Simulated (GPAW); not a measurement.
# X-ray absorption near the Se K edge of TaSe₂, by direction of the field

TaSe₂ (space group R3m, No. 160); a = 3.472 Å and c = 20.218 Å. The absorbing Se atom has three Ta at 2.60 Å as nearest neighbours. GPAW gave the spectrum, with LDA and dipole transitions into the empty bands. One of the 12 atoms of the repeated cell carries a core hole, and the excited electron sits in the lowest empty state. The lines are broadened by a Gaussian of 2.33 eV full width that widens to 3.5 eV at 25 eV.

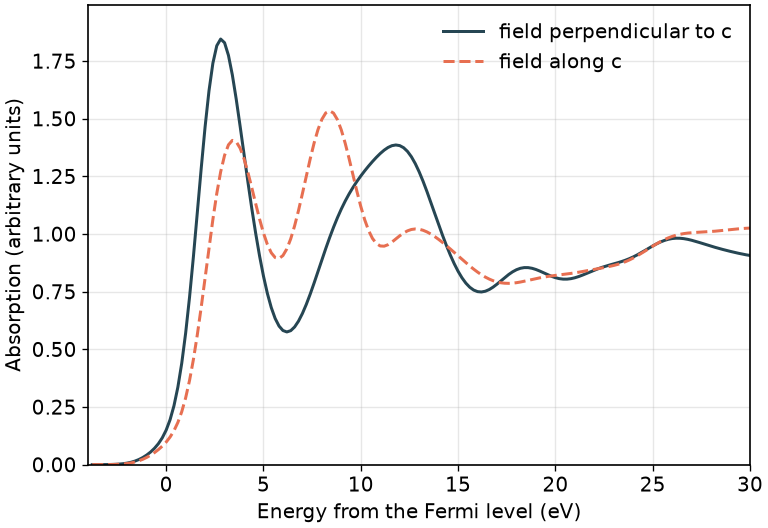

The highest maximum belongs to the field perpendicular to c, at 2.8 eV; the curve for the field along c peaks at 8.4 eV with 83 % of that height. Over the first 5 eV the field perpendicular to c meets 1.3 times the absorption of the field along c. The 1s level is round, so the dependence on direction comes from the empty p states alone. Only 6.9 Å part a hole from its images, so a larger cell could change the shape somewhat. This is one of two inequivalent Se sites, and a measured spectrum would be the sum over all. This is not the usual form of TaSe₂, which has the space group P6₃/mmc.

Values given without a source come from calculations.

Measured cost of the runs behind these results (GPAW, LDA, TaSe2, cutoff 430 eV), all on 4 MPI ranks of Arm Neoverse V2, shared host:

| run | atoms | k-mesh | spectrum's k-mesh | empty bands | core hole | wall time |
| --- | --- | --- | --- | --- | --- | --- |
| SCF | 3 | 8×8×8 | – | – | – | 66 s |
| core-level spectrum | 12 | 4×4×4 | 5×5×5 | 190 | XCH | 8.6 min |
